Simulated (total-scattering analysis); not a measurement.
# Chemical order in disordered ZnSe

The sample is disordered ZnSe at 1200 K, 800 atoms in a periodic box. The method: classical molecular dynamics, Stillinger-Weber II-VI potential (Zhou et al., Phys. Rev. B 88, 085309 (2013)). The density is 4.82 g/cm³. All curves are averages over 8.0 ps. How it was made: 800 atoms placed at random at 5.1 g/cm³, melted at 2600 K for 8 ps, cooled at 50 K/ps.

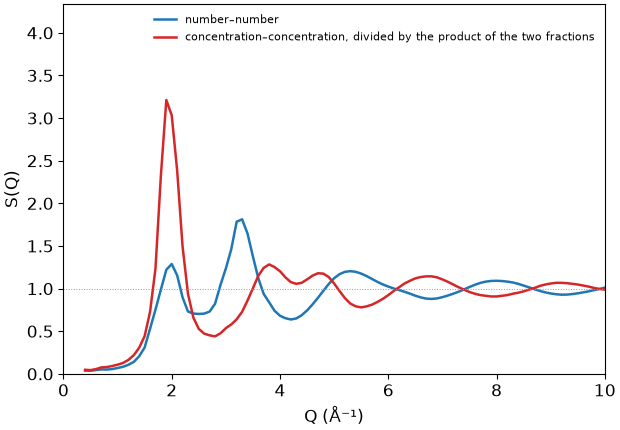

The number–number function only asks where atoms sit, not which kind they are. It is highest at 3.26 Å⁻¹. The concentration function asks how Zn and Se are spread over those places. Its peak of 3.3 at 1.93 Å⁻¹ means that they alternate, in waves of 2π/1.93 = 3.3 Å (like atoms, both kinds taken together, are mostly 4.0 Å apart). In a random mix it would be 1 at every Q.

Values given without a source come from calculations.

Cost of the run (LAMMPS, dynamics of 91773 steps in all, ZnSe, 800 atoms): 1.7 min of wall time on 1 thread of Intel Xeon 6975P-C (Granite Rapids), shared host.
